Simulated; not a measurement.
# F₂H₅NOSi₂: a spread of methods and bases

Aim: run F₂H₅NOSi₂ under a spread of inputs, and see what each costs and gives.

Program: an electronic-structure code, Gaussian basis. Level of theory: the settings change from run to run. These are calculated values, not measurements.

### Step 1. The geometry

An earlier PBE0-D4 in a triple-zeta def2 set relaxation fixed the geometry.

SMILES `O[SiH2]N[SiH](F)F`, 11 atoms, charge 0, spin multiplicity 1.

Atoms are counted from 1 here; the program's logs count them from 0.

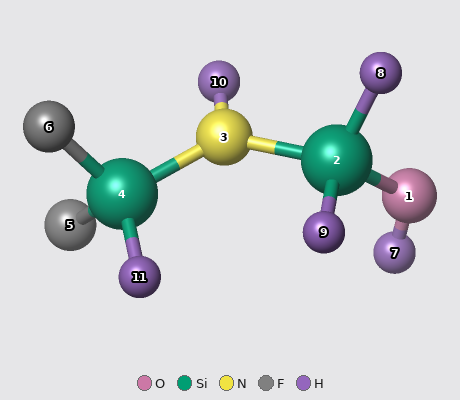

The structure; oxygen pink, silicon teal, nitrogen yellow, fluorine grey, hydrogen purple; atoms are numbered from 1 in the order of the file.

Geometry (Å):

```xyz
11
F2H5NOSi2
O    -0.8705   -2.3594    0.1831
Si   -0.7327   -0.8576    0.8288
N     0.6399    0.0159    0.2411
Si    0.6811    1.4187   -0.7073
F     1.5899    1.1997   -1.9914
F     1.3674    2.6256    0.0613
H    -0.9740   -2.4367   -0.7665
H    -0.6026   -1.1090    2.2787
H    -1.9009   -0.0015    0.5040
H     1.5406   -0.3631    0.5090
H    -0.6727    1.8103   -1.1203
```

### Step 2. r2SCANh/ANO-RCC-VTZP

Set apart from the defaults: atoms shaken by 0.08 Å.

in.yaml

```yaml
crystal:
  periodic: [false, false, false]
  atoms:
    - {symbol: O, position_ang: [-0.868840, -2.280713, 0.206025]}
    - {symbol: Si, position_ang: [-0.709716, -0.665538, 0.886825]}
    - {symbol: N, position_ang: [0.626000, 0.012669, 0.247346]}
    - {symbol: Si, position_ang: [0.686741, 1.406803, -0.760802]}
    - {symbol: F, position_ang: [1.564232, 1.240535, -2.001400]}
    - {symbol: F, position_ang: [1.336863, 2.451742, 0.060108]}
    - {symbol: H, position_ang: [-0.959654, -2.450349, -0.651513]}
    - {symbol: H, position_ang: [-0.640380, -0.947379, 2.179500]}
    - {symbol: H, position_ang: [-1.960034, 0.091165, 0.542484]}
    - {symbol: H, position_ang: [1.376715, -0.385142, 0.466126]}
    - {symbol: H, position_ang: [-0.673216, 1.791736, -1.082902]}
basis:
  gaussian: {orbitals: ANO-RCC-VTZP}
hamiltonian: {xc: {name: r2SCANh}}
output: {forces: true}
```

Run with:

```sh
> dft run in.yaml --threads 4 --pin off --events-out ev --progress --plain --max-ram 10444MiB
```

Output:

```text
Functional definition: r2SCANh
  name "r2SCANh"
  cite "Bursch, Neugebauer, Ehlert & Grimme, J. Chem. Phys. 156, 134105 (2022) doi:10.1063/5.0086040"
  cite "Furness, Kaplan, Ning, Perdew & Sun, J. Phys. Chem. Lett. 11, 8208 (2020) doi:10.1021/acs.jpclett.0c02405"
  cite "Furness, Kaplan, Ning, Perdew & Sun, J. Phys. Chem. Lett. 11, 9248 (2020) doi:10.1021/acs.jpclett.0c03077"
  parent r2scan
  parameter a = 0.1
  parameter k0 = 0.174
  parameter k1 = 0.065
  parameter a1 = 4.9479
  exchange = (1 - a)*r2scan_x(k0 = k0, k1 = k1, a1 = a1) + a*exact_x
  correlation = r2scan_c
1856 factors; their error is unknown
mean field evaluation 1: about -24837.9746 eV, gradient 9.3e1 eV
mean field evaluation 2: about -24813.7685 eV, gradient 1.4e2 eV
mean field evaluation 4: about -24851.4282 eV, gradient 1.0e1 eV
mean field evaluation 8: about -24851.5879 eV, gradient 2.3e-1 eV
mean field evaluation 16: about -24851.6342 eV, gradient 1.3e-4 eV
mean field -24851.63418957 eV, -913.2807114242 hartree, gradient 5.8e-5 eV, S^2 0.000000; 0 other end points of the search recorded, 0 dependent functions left out
the calculation of the forces begins
reference -24851.63421220 eV, -913.2807122558 hartree; 33, 33 occupied and 225, 225 virtual orbitals, 1856 factors
Total energy: -24851.63421220 eV, -913.2807122558 hartree
Relativity: scalar
Atom 0 at    -0.868840    -2.280713     0.206025 Å, force     0.631908     2.755583     6.548589 eV/Å
Atom 1 at    -0.709716    -0.665538     0.886825 Å, force    -3.352584    -3.262211    -4.186889 eV/Å
Atom 2 at     0.626000     0.012669     0.247346 Å, force    -5.712710     5.695961    -3.725282 eV/Å
Atom 3 at     0.686741     1.406803    -0.760802 Å, force    -3.327274    -3.668276     0.102386 eV/Å
Atom 4 at     1.564232     1.240535    -2.001400 Å, force     1.288288    -0.472575    -2.058124 eV/Å
Atom 5 at     1.336863     2.451742     0.060108 Å, force     2.428700     4.233181     2.760970 eV/Å
Atom 6 at    -0.959654    -2.450349    -0.651513 Å, force    -0.560002    -0.692548    -5.270735 eV/Å
Atom 7 at    -0.640380    -0.947379     2.179500 Å, force     0.303437    -0.694284     3.831145 eV/Å
Atom 8 at    -1.960034     0.091165     0.542484 Å, force     0.479383     0.090122     0.088584 eV/Å
Atom 9 at     1.376715    -0.385142     0.466126 Å, force     8.053172    -4.050240     2.193837 eV/Å
Atom 10 at    -0.673216     1.791736    -1.082902 Å, force    -0.232319     0.065288    -0.284481 eV/Å
Dipole moment:     0.046501     0.134095    -0.083676 e Å
```

Wall time 6 s (4 threads of AMD EPYC 9R45, shared host); peak memory 1.2 GiB.

Largest force 9.277 eV/Å, dipole 0.79 D.

### Step 3. B97M-V/pcseg-2

Set apart from the defaults: relativity set to scalar.

in.yaml

```yaml
crystal:
  periodic: [false, false, false]
  atoms:
    - {symbol: O, position_ang: [-0.870482, -2.359448, 0.183106]}
    - {symbol: Si, position_ang: [-0.732687, -0.857576, 0.828836]}
    - {symbol: N, position_ang: [0.639915, 0.015872, 0.241113]}
    - {symbol: Si, position_ang: [0.681059, 1.418697, -0.707298]}
    - {symbol: F, position_ang: [1.589935, 1.199704, -1.991420]}
    - {symbol: F, position_ang: [1.367404, 2.625647, 0.061272]}
    - {symbol: H, position_ang: [-0.973971, -2.436689, -0.766520]}
    - {symbol: H, position_ang: [-0.602598, -1.109005, 2.278720]}
    - {symbol: H, position_ang: [-1.900944, -0.001536, 0.503980]}
    - {symbol: H, position_ang: [1.540601, -0.363120, 0.509019]}
    - {symbol: H, position_ang: [-0.672731, 1.810254, -1.120307]}
basis:
  gaussian: {orbitals: pcseg-2}
hamiltonian: {xc: {name: B97M-V}, pseudopotentials: {relativity: scalar}}
output: {forces: true}
```

Launched as before.

Output:

```text
Functional definition: B97M-V
  name "B97M-V"
  cite "Mardirossian & Head-Gordon, J. Chem. Phys. 142, 074111 (2015) doi:10.1063/1.4907719"
  cite "Becke, J. Chem. Phys. 107, 8554 (1997) doi:10.1063/1.475007"
  cite "Vydrov & Van Voorhis, J. Chem. Phys. 133, 244103 (2010) doi:10.1063/1.3521275"
  # Of w^i u^j: cxij and so on, Table III.
  parameter cx00 = 1.000
  parameter cx01 = 1.308
  parameter cx02 = 1.901
  parameter cx10 = 0.416
  parameter cx11 = 3.070
  parameter css00 = 1.000
  parameter css02 = -1.855
  parameter css10 = -5.668
  parameter css32 = -20.497
  parameter css42 = -20.364
  parameter cos00 = 1.000
  parameter cos01 = 1.573
  parameter cos03 = -6.298
  parameter cos10 = 2.535
  parameter cos32 = -6.427
  parameter b = 6.0
  parameter c = 0.01
  gx(w, u) = cx00 + cx01*u + cx02*u^2 + (cx10 + cx11*u)*w
  gss(w, u) = css00 + css02*u^2 + css10*w + (css32*w^3 + css42*w^4)*u^2
  gos(w, u) = cos00 + cos01*u + cos03*u^3 + cos10*w + cos32*w^3*u^2
  exchange = spin_sum(e_x_unif_s*gx(b97_w, b97_u_x))
  correlation = spin_sum(e_c_pw_mod_same_spin*gss(b97_w, b97_u_same))
      + integral(e_c_pw_mod_opposite_spin*gos(b97_w_opposite, b97_u_opposite)) + vv10(b, c)
1392 factors; their error is unknown
mean field evaluation 1: about -24834.5663 eV, gradient 9.2e1 eV
mean field evaluation 2: about -24803.4083 eV, gradient 1.5e2 eV
mean field evaluation 4: about -24848.2306 eV, gradient 1.0e1 eV
mean field evaluation 8: about -24848.3886 eV, gradient 3.2e-1 eV
mean field evaluation 16: about -24848.3202 eV, gradient 2.9e-4 eV
mean field -24848.32023160 eV, -913.1589257150 hartree, gradient 1.7e-5 eV, S^2 0.000000; 0 other end points of the search recorded, 0 dependent functions left out
the calculation of the forces begins
reference -24848.32030948 eV, -913.1589285770 hartree; 33, 33 occupied and 225, 225 virtual orbitals, 1392 factors
Total energy: -24848.32030948 eV, -913.1589285770 hartree
Relativity: scalar
Atom 0 at    -0.870482    -2.359448     0.183106 Å, force    -0.002865     0.194829    -0.096508 eV/Å
Atom 1 at    -0.732687    -0.857576     0.828836 Å, force     0.073224    -0.118308    -0.047912 eV/Å
Atom 2 at     0.639915     0.015872     0.241113 Å, force    -0.035219     0.006682    -0.005794 eV/Å
Atom 3 at     0.681059     1.418697    -0.707298 Å, force     0.220941     0.139316    -0.066562 eV/Å
Atom 4 at     1.589935     1.199704    -1.991420 Å, force    -0.211921     0.049638     0.301657 eV/Å
Atom 5 at     1.367404     2.625647     0.061272 Å, force    -0.162838    -0.283065    -0.180373 eV/Å
Atom 6 at    -0.973971    -2.436689    -0.766520 Å, force     0.024947     0.041755     0.234456 eV/Å
Atom 7 at    -0.602598    -1.109005     2.278720 Å, force    -0.031135     0.023951    -0.178907 eV/Å
Atom 8 at    -1.900944    -0.001536     0.503980 Å, force     0.134250    -0.076139     0.041473 eV/Å
Atom 9 at     1.540601    -0.363120     0.509019 Å, force    -0.211272     0.093701    -0.069294 eV/Å
Atom 10 at    -0.672731     1.810254    -1.120307 Å, force     0.201887    -0.072360     0.067764 eV/Å
Dipole moment:    -0.109949    -0.225977    -0.080400 e Å
```

Wall time 4.1 s (4 threads of AMD EPYC 9R45, shared host); peak memory 0.45 GiB.

Largest force 0.373 eV/Å, dipole 1.27 D.

### Step 4. wB97X/def2-TZVP

Options: the search for lower states set to off.

in.yaml: that of step 3 with these lines changed.

```diff
@@ -15,4 +15,4 @@
 basis:
-  gaussian: {orbitals: pcseg-2}
-hamiltonian: {xc: {name: B97M-V}, pseudopotentials: {relativity: scalar}}
-output: {forces: true}
+  gaussian: {orbitals: def2-TZVP}
+hamiltonian: {xc: {name: wB97X}}
+scf: {lower_state_search: off}
```

Same command.

Output:

```text
Functional definition: wB97X
  name "wB97X"
  cite "Chai & Head-Gordon, J. Chem. Phys. 128, 084106 (2008) doi:10.1063/1.2834918"
  cite "Becke, J. Chem. Phys. 107, 8554 (1997) doi:10.1063/1.475007"
  parameter omega = 0.3/bohr
  parameter cx = 0.157706
  parameter cx1 = 0.726479
  parameter cx2 = 1.04760
  parameter cx3 = -5.70635
  parameter cx4 = 13.2794
  parameter css1 = -4.33879
  parameter css2 = 18.2308
  parameter css3 = -31.7430
  parameter css4 = 17.2901
  parameter cos1 = 2.37031
  parameter cos2 = -11.3995
  parameter cos3 = 6.58405
  parameter cos4 = -3.78132
  # The coefficients of nought are those of the uniform gas.
  exchange = spin_sum(e_x_unif_sr(omega)*poly(b97_u_x, 1 - cx, cx1, cx2, cx3, cx4)) + cx*exact_x_sr(omega)
      + exact_x_lr(omega)
  correlation = spin_sum(e_c_pw_same_spin*poly(b97_u_same, 1, css1, css2, css3, css4))
      + integral(e_c_pw_opposite_spin*poly(b97_u_opposite, 1, cos1, cos2, cos3, cos4))
these checks for a lower state are left out or cut short: stability, starts, cluster_reference, orbital_swaps, neighbouring_geometries, increment
1342 factors; their error is unknown
320 factors; integrals over basis functions are off by at most 1.1e-5 eV
mean field evaluation 1: about -24807.4501 eV, gradient 7.6e1 eV
mean field evaluation 2: about -24807.1793 eV, gradient 7.9e1 eV
mean field evaluation 4: about -24816.5364 eV, gradient 2.9e0 eV
mean field evaluation 8: about -24816.5530 eV, gradient 6.6e-2 eV
mean field evaluation 16: about -24816.6063 eV, gradient 5.5e-5 eV
mean field -24816.60627662 eV, -911.9934593657 hartree, gradient 7.7e-6 eV, S^2 0.000000; 0 other end points of the search recorded, 0 dependent functions left out
reference -24816.60624048 eV, -911.9934580379 hartree; 33, 33 occupied and 195, 195 virtual orbitals, 1342 factors
Total energy: -24816.60624048 eV, -911.9934580379 hartree
Checks for a lower state left out: stability, starts, cluster_reference, orbital_swaps, neighbouring_geometries, increment
```

Run time: 1.4 s. Hardware: 4 threads of AMD EPYC 9R45, shared host; peak memory 0.54 GiB.

### Step 5. B3LYP/def2-SVP

Set apart from the defaults: atoms shaken by 0.15 Å.

in.yaml

```yaml
crystal:
  periodic: [false, false, false]
  atoms:
    - {symbol: O, position_ang: [-0.603751, -2.435784, 0.327422]}
    - {symbol: Si, position_ang: [-0.760650, -0.683354, 0.871978]}
    - {symbol: N, position_ang: [0.800293, 0.002943, 0.333701]}
    - {symbol: Si, position_ang: [0.667559, 1.344079, -0.723360]}
    - {symbol: F, position_ang: [1.580037, 1.087928, -1.972191]}
    - {symbol: F, position_ang: [1.349970, 2.969554, 0.224036]}
    - {symbol: H, position_ang: [-1.103891, -2.371255, -0.599849]}
    - {symbol: H, position_ang: [-0.482635, -1.303988, 2.479354]}
    - {symbol: H, position_ang: [-1.755813, 0.276198, 0.651903]}
    - {symbol: H, position_ang: [1.481264, -0.449776, 0.267562]}
    - {symbol: H, position_ang: [-0.821415, 1.668473, -1.023967]}
basis:
  gaussian: {orbitals: def2-SVP}
hamiltonian: {xc: {name: B3LYP}}
```

Same command.

Output:

```text
Functional definition: B3LYP
  name "B3LYP"
  cite "Stephens, Devlin, Chabalowski & Frisch, J. Phys. Chem. 98, 11623 (1994) doi:10.1021/j100096a001"
  cite "Becke, Phys. Rev. A 38, 3098 (1988) doi:10.1103/PhysRevA.38.3098"
  cite "Lee, Yang & Parr, Phys. Rev. B 37, 785 (1988) doi:10.1103/PhysRevB.37.785"
  cite "Vosko, Wilk & Nusair, Can. J. Phys. 58, 1200 (1980) doi:10.1139/p80-159"
  parameter a0 = 0.2
  parameter ax = 0.72
  parameter ac = 0.81
  exchange = (1 - a0 - ax)*slater_x + ax*b88_x + a0*exact_x
  correlation = (1 - ac)*vwn_rpa_c + ac*lyp_c
1113 factors; integrals over basis functions are off by at most 1.2e-3 eV
mean field evaluation 1: about -24783.7230 eV, gradient 8.7e1 eV
mean field evaluation 2: about -24741.1989 eV, gradient 1.7e2 eV
mean field evaluation 4: about -24797.3757 eV, gradient 1.4e1 eV
mean field evaluation 8: about -24797.7702 eV, gradient 1.1e0 eV
mean field evaluation 16: about -24797.7722 eV, gradient 1.9e-4 eV
mean field -24797.77223675 eV, -911.3013211669 hartree, gradient 1.0e-5 eV, S^2 0.000000; 0 other end points of the search recorded, 0 dependent functions left out
reference -24797.77249592 eV, -911.3013306912 hartree; 33, 33 occupied and 84, 84 virtual orbitals, 1113 factors
Total energy: -24797.77249592 eV, -911.3013306912 hartree
```

It took 0.6 s on 4 threads of AMD EPYC 9R45, shared host; peak memory 0.26 GiB.

### Step 6. B3LYP/def2-TZVPP

in.yaml

```yaml
crystal:
  periodic: [false, false, false]
  atoms:
    - {symbol: O, position_ang: [-0.870482, -2.359448, 0.183106]}
    - {symbol: Si, position_ang: [-0.732687, -0.857576, 0.828836]}
    - {symbol: N, position_ang: [0.639915, 0.015872, 0.241113]}
    - {symbol: Si, position_ang: [0.681059, 1.418697, -0.707298]}
    - {symbol: F, position_ang: [1.589935, 1.199704, -1.991420]}
    - {symbol: F, position_ang: [1.367404, 2.625647, 0.061272]}
    - {symbol: H, position_ang: [-0.973971, -2.436689, -0.766520]}
    - {symbol: H, position_ang: [-0.602598, -1.109005, 2.278720]}
    - {symbol: H, position_ang: [-1.900944, -0.001536, 0.503980]}
    - {symbol: H, position_ang: [1.540601, -0.363120, 0.509019]}
    - {symbol: H, position_ang: [-0.672731, 1.810254, -1.120307]}
basis:
  gaussian: {orbitals: def2-TZVPP}
hamiltonian: {xc: {name: B3LYP}}
```

The command is unchanged.

Output:

```text
Functional definition: B3LYP
  name "B3LYP"
  cite "Stephens, Devlin, Chabalowski & Frisch, J. Phys. Chem. 98, 11623 (1994) doi:10.1021/j100096a001"
  cite "Becke, Phys. Rev. A 38, 3098 (1988) doi:10.1103/PhysRevA.38.3098"
  cite "Lee, Yang & Parr, Phys. Rev. B 37, 785 (1988) doi:10.1103/PhysRevB.37.785"
  cite "Vosko, Wilk & Nusair, Can. J. Phys. 58, 1200 (1980) doi:10.1139/p80-159"
  parameter a0 = 0.2
  parameter ax = 0.72
  parameter ac = 0.81
  exchange = (1 - a0 - ax)*slater_x + ax*b88_x + a0*exact_x
  correlation = (1 - ac)*vwn_rpa_c + ac*lyp_c
1495 factors; their error is unknown
mean field evaluation 1: about -24806.7034 eV, gradient 9.3e1 eV
mean field evaluation 2: about -24783.3533 eV, gradient 1.4e2 eV
mean field evaluation 4: about -24820.0575 eV, gradient 7.8e0 eV
mean field evaluation 8: about -24820.1487 eV, gradient 1.7e-1 eV
mean field evaluation 16: about -24820.1912 eV, gradient 1.1e-4 eV
mean field -24820.19120507 eV, -912.1252030563 hartree, gradient 2.1e-5 eV, S^2 0.000000; 0 other end points of the search recorded, 0 dependent functions left out
reference -24820.19148196 eV, -912.1252132320 hartree; 33, 33 occupied and 245, 245 virtual orbitals, 1495 factors
Total energy: -24820.19148196 eV, -912.1252132320 hartree
```

It took 1.5 s on 4 threads of AMD EPYC 9R45, shared host; peak memory 0.64 GiB.

### Step 7. CAM-B3LYP/def2-SVPD

This run has coordinates scaled by 1.25, D3(BJ) with three-body dispersion, relativity set to scalar, the search for lower states set to light.

in.yaml

```yaml
crystal:
  periodic: [false, false, false]
  atoms:
    - {symbol: O, position_ang: [-1.088102, -2.949311, 0.228882]}
    - {symbol: Si, position_ang: [-0.915859, -1.071970, 1.036046]}
    - {symbol: N, position_ang: [0.799894, 0.019840, 0.301391]}
    - {symbol: Si, position_ang: [0.851323, 1.773371, -0.884123]}
    - {symbol: F, position_ang: [1.987419, 1.499630, -2.489275]}
    - {symbol: F, position_ang: [1.709255, 3.282059, 0.076589]}
    - {symbol: H, position_ang: [-1.217463, -3.045862, -0.958151]}
    - {symbol: H, position_ang: [-0.753248, -1.386257, 2.848400]}
    - {symbol: H, position_ang: [-2.376180, -0.001921, 0.629975]}
    - {symbol: H, position_ang: [1.925751, -0.453899, 0.636274]}
    - {symbol: H, position_ang: [-0.840914, 2.262817, -1.400384]}
basis:
  gaussian: {orbitals: def2-SVPD}
hamiltonian: {xc: {name: CAM-B3LYP}, dispersion: d3bjatm, pseudopotentials: {relativity: scalar}}
scf: {lower_state_search: light}
```

Same command.

Output:

```text
Functional definition: CAM-B3LYP
  name "CAM-B3LYP"
  cite "Yanai, Tew & Handy, Chem. Phys. Lett. 393, 51 (2004) doi:10.1016/j.cplett.2004.06.011"
  cite "Iikura, Tsuneda, Yanai & Hirao, J. Chem. Phys. 115, 3540 (2001) doi:10.1063/1.1383587"
  cite "Becke, Phys. Rev. A 38, 3098 (1988) doi:10.1103/PhysRevA.38.3098"
  cite "Lee, Yang & Parr, Phys. Rev. B 37, 785 (1988) doi:10.1103/PhysRevB.37.785"
  cite "Vosko, Wilk & Nusair, Can. J. Phys. 58, 1200 (1980) doi:10.1139/p80-159"
  parameter alpha = 0.19
  parameter beta = 0.46
  parameter omega = 0.33/bohr
  parameter ac = 0.81
  # Exact exchange under (alpha + beta erf(omega r))/r, Becke's under what is left of 1/r.
  exchange = (1 - alpha - beta)*b88_x + beta*b88_x_sr(omega) + alpha*exact_x + beta*exact_x_lr(omega)
  correlation = (1 - ac)*vwn5_c + ac*lyp_c
1524 factors; their error is unknown
654 factors; integrals over basis functions are off by at most 3.0e-5 eV
mean field evaluation 1: about -24811.6235 eV, gradient 8.3e1 eV
mean field evaluation 2: about -24773.5339 eV, gradient 1.6e2 eV
mean field evaluation 4: about -24825.0308 eV, gradient 1.4e1 eV
mean field evaluation 8: about -24825.3855 eV, gradient 2.5e-1 eV
mean field evaluation 16: about -24825.5059 eV, gradient 5.9e-4 eV
mean field -24825.50592084 eV, -912.3205152585 hartree, gradient 1.3e-5 eV, S^2 0.000000; 0 other end points of the search recorded, 0 dependent functions left out
reference -24825.50610137 eV, -912.3205218930 hartree; 33, 33 occupied and 144, 144 virtual orbitals, 1524 factors
Total energy: -24825.72146485 eV, -912.3284363549 hartree
Relativity: scalar
```

It took 1.2 s on 4 threads of AMD EPYC 9R45, shared host; peak memory 0.5 GiB.

### Step 8. r2SCAN50/def2-SVPD

Set apart from the defaults: D3(BJ) with three-body dispersion.

in.yaml

```yaml
crystal:
  periodic: [false, false, false]
  atoms:
    - {symbol: O, position_ang: [-0.870482, -2.359448, 0.183106]}
    - {symbol: Si, position_ang: [-0.732687, -0.857576, 0.828836]}
    - {symbol: N, position_ang: [0.639915, 0.015872, 0.241113]}
    - {symbol: Si, position_ang: [0.681059, 1.418697, -0.707298]}
    - {symbol: F, position_ang: [1.589935, 1.199704, -1.991420]}
    - {symbol: F, position_ang: [1.367404, 2.625647, 0.061272]}
    - {symbol: H, position_ang: [-0.973971, -2.436689, -0.766520]}
    - {symbol: H, position_ang: [-0.602598, -1.109005, 2.278720]}
    - {symbol: H, position_ang: [-1.900944, -0.001536, 0.503980]}
    - {symbol: H, position_ang: [1.540601, -0.363120, 0.509019]}
    - {symbol: H, position_ang: [-0.672731, 1.810254, -1.120307]}
basis:
  gaussian: {orbitals: def2-SVPD}
hamiltonian: {xc: {name: r2SCAN50}, dispersion: d3bjatm}
output: {forces: true}
```

The command is unchanged.

Output:

```text
Functional definition: r2SCAN50
  name "r2SCAN50"
  cite "Bursch, Neugebauer, Ehlert & Grimme, J. Chem. Phys. 156, 134105 (2022) doi:10.1063/5.0086040"
  cite "Furness, Kaplan, Ning, Perdew & Sun, J. Phys. Chem. Lett. 11, 8208 (2020) doi:10.1021/acs.jpclett.0c02405"
  cite "Furness, Kaplan, Ning, Perdew & Sun, J. Phys. Chem. Lett. 11, 9248 (2020) doi:10.1021/acs.jpclett.0c03077"
  parent r2scan
  parameter a = 0.5
  parameter k0 = 0.174
  parameter k1 = 0.065
  parameter a1 = 4.9479
  exchange = (1 - a)*r2scan_x(k0 = k0, k1 = k1, a1 = a1) + a*exact_x
  correlation = r2scan_c
1712 factors; integrals over basis functions are off by at most 1.1e-3 eV
mean field evaluation 1: about -24787.2521 eV, gradient 6.4e1 eV
mean field evaluation 2: about -24786.5283 eV, gradient 6.7e1 eV
mean field evaluation 4: about -24794.1908 eV, gradient 2.3e0 eV
mean field evaluation 8: about -24794.2726 eV, gradient 1.3e-1 eV
mean field evaluation 16: about -24794.2726 eV, gradient 5.6e-5 eV
mean field -24794.27264667 eV, -911.1727136035 hartree, gradient 2.4e-5 eV, S^2 0.000000; 0 other end points of the search recorded, 0 dependent functions left out
the calculation of the forces begins
reference -24794.27265820 eV, -911.1727140273 hartree; 33, 33 occupied and 144, 144 virtual orbitals, 1712 factors
Total energy: -24794.36217956 eV, -911.1760038767 hartree
Atom 0 at    -0.870482    -2.359448     0.183106 Å, force    -0.092395    -0.256201    -0.740456 eV/Å
Atom 1 at    -0.732687    -0.857576     0.828836 Å, force    -0.106155     0.347304     0.377470 eV/Å
Atom 2 at     0.639915     0.015872     0.241113 Å, force     0.298649    -0.053267     0.002435 eV/Å
Atom 3 at     0.681059     1.418697    -0.707298 Å, force    -0.885419    -0.437130     0.203576 eV/Å
Atom 4 at     1.589935     1.199704    -1.991420 Å, force     0.388672    -0.052009    -0.481396 eV/Å
Atom 5 at     1.367404     2.625647     0.061272 Å, force     0.309162     0.474973     0.271709 eV/Å
Atom 6 at    -0.973971    -2.436689    -0.766520 Å, force     0.058519    -0.047785     0.507560 eV/Å
Atom 7 at    -0.602598    -1.109005     2.278720 Å, force    -0.011254     0.035298    -0.106664 eV/Å
Atom 8 at    -1.900944    -0.001536     0.503980 Å, force     0.081803    -0.089361     0.008801 eV/Å
Atom 9 at     1.540601    -0.363120     0.509019 Å, force    -0.190021     0.089033    -0.067992 eV/Å
Atom 10 at    -0.672731     1.810254    -1.120307 Å, force     0.148439    -0.010856     0.024957 eV/Å
Dipole moment:    -0.187237    -0.211753    -0.051926 e Å
```

It took 2.4 s on 4 threads of AMD EPYC 9R45, shared host; peak memory 0.59 GiB.

Largest force 1.008 eV/Å, dipole 1.38 D.

(Continued in part 2 of 2.)
